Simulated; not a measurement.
# How the atoms sit in SrMgF₄

SrMgF₄ (space group Cmc2₁, No. 36), a = 3.930 Å, b = 14.482 Å and c = 5.605 Å. Cell and atoms were relaxed with PBEsol.

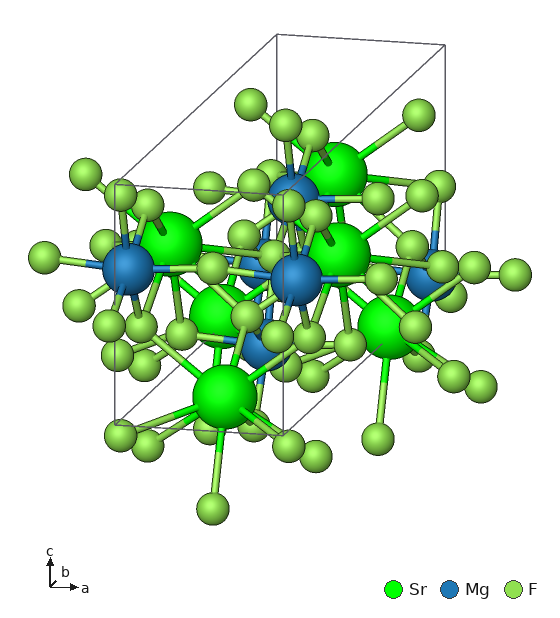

The frame is the conventional cell. Atoms beyond the cell are drawn where they complete the neighbours of those inside.

**How many F atoms surround each Sr, and how far away?** Nine F, 2.44–2.90 Å away.

**How many F atoms surround each Mg, and how are they arranged?** Six F, at the corners of a distorted octahedron, 1.95–2.03 Å away.

The structure is taken as given: this run doesn't tell whether it is the form that the compound takes at room conditions.

Cost of the run (cell relaxation, PBEsol, SrMgF4, 12 atoms, k-mesh 7×7×5, cutoff 420 eV): 71 s of wall time on 4 threads of AMD EPYC 7R32 (Zen 2), shared host.
